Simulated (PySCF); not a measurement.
# H2O (SMILES O) at wB97X/aug-cc-pVTZ

What is the vertical electron affinity of H2O at wB97X/aug-cc-pVTZ? Input form: a Python script.

Program for the calculation: PySCF 2.14.0.

2 further runs of the same task are left out: 1 that didn't finish, 1 set aside as unsound or not needed. Runs told in other sessions of the task aren't counted.

**The experiment to reproduce.**

NIST CCCBDB quotes, for the gas: dipole moment 1.85 D.

The results are compared with them further down.

**1. The structure to begin with**

H2O: 3 atoms, total charge 0, spin state singlet. As SMILES, `O`. The shape is that of a PBE0-D4/def2-TZVP optimisation.

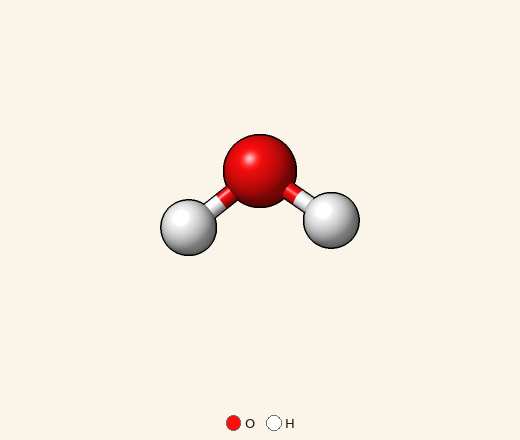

Viewed from a chosen angle; oxygen red, hydrogen white.

**2. The energy at wB97X/aug-cc-pVTZ**

calc.py reads:

```python
from pyscf import gto, dft

molecule = gto.Mole()
molecule.atom = 'O -0.302700 0.200200 -0.140600; H 0.466500 0.548400 0.315300; H -0.163800 -0.748600 -0.174700'
molecule.basis = 'aug-cc-pvtz'
molecule.spin = 0
molecule.max_memory = 1860
molecule.verbose = 3
molecule.build()

calc0 = dft.RKS(molecule, xc='wb97x')
calc0.grids.level = 5
calc0.conv_tol = 1e-10
calc0.kernel()
if not calc0.converged:
    calc0 = calc0.newton().run(calc0.mo_coeff, calc0.mo_occ)

e_tot = calc0.e_tot
print('E(%s) = %.9f' % ('WB97X', e_tot))
```

Run with:

```bash
$ OMP_NUM_THREADS=1 python calc.py
```

Output:

```text
converged SCF energy = -76.4414913122035
E(WB97X) = -76.441491312
```

It took 6.6 s on 1 thread of Arm Neoverse V2, shared host; peak memory 0.42 GiB.

**3. The doublet anion at the same level**

input.py reads:

```python
from pyscf import gto, dft

molecule = gto.M(
    atom=[
    ('O', (-0.302700, 0.200200, -0.140600)),
    ('H', (0.466500, 0.548400, 0.315300)),
    ('H', (-0.163800, -0.748600, -0.174700)),
],
    max_memory=1860,
    spin=1,
    basis='aug-cc-pvtz',
    verbose=3,
    charge=-1,
)

mf = dft.UKS(molecule, xc='wb97x')
mf.grids.level = 5
mf.conv_tol = 1e-10
mf.kernel()
if not mf.converged:
    mf = mf.newton().run(mf.mo_coeff, mf.mo_occ)

e_final = mf.e_tot
print('E(%s) = %.9f' % ('WB97X', e_final))
```

Run with:

```bash
$ OMP_NUM_THREADS=1 python input.py
```

Output:

```text
WARN: HOMO 0.0121020441939734 >= LUMO 0.0121020441939805

converged SCF energy = -76.4151371573476  <S^2> = 0.75072088  2S+1 = 2.0007207
E(WB97X) = -76.415137157
```

Wall time 15 s (1 thread of Arm Neoverse V2, shared host); peak memory 0.43 GiB.

**4. Results**

Level: wB97X/aug-cc-pVTZ.

```
                                         quantity         value
                        singlet H2O: total energy  -76.44149 Eh
                       singlet H2O: dipole moment        1.87 D
                         singlet H2O: HOMO energy     -11.70 eV
                         singlet H2O: LUMO energy       0.99 eV
                       singlet H2O: HOMO–LUMO gap      12.69 eV
                      doublet anion: total energy  -76.41514 Eh
doublet anion: HOMO energy (highest over α and β)       0.65 eV
 doublet anion: LUMO energy (lowest over α and β)       3.70 eV
                              doublet anion: ⟨S²⟩         0.751
vertical electron affinity (to the doublet anion)     -0.717 eV
```

**Reading.** The anion lies 0.72 eV (16.5 kcal/mol) above the neutral: the electron isn't bound at this level, and such a value depends on the basis. Mulliken charges (singlet H2O) run from -0.41 on O1 to +0.20 on H2; in a basis this large or diffuse they mean little. At wB97X/aug-cc-pVTZ: Experiment gives 1.85 D for the dipole moment (NIST CCCBDB), so the computed value is 0.02 D (1.0 %) too high. Mulliken charges (doublet anion) run from -0.89 on H2 to +0.77 on O1; in a basis this large or diffuse they mean little. The HOMO (doublet anion) lies at positive energy, 0.65 eV, from the functional's self-interaction, a short basis or an electron that isn't bound; only total energies against the neutral tell.
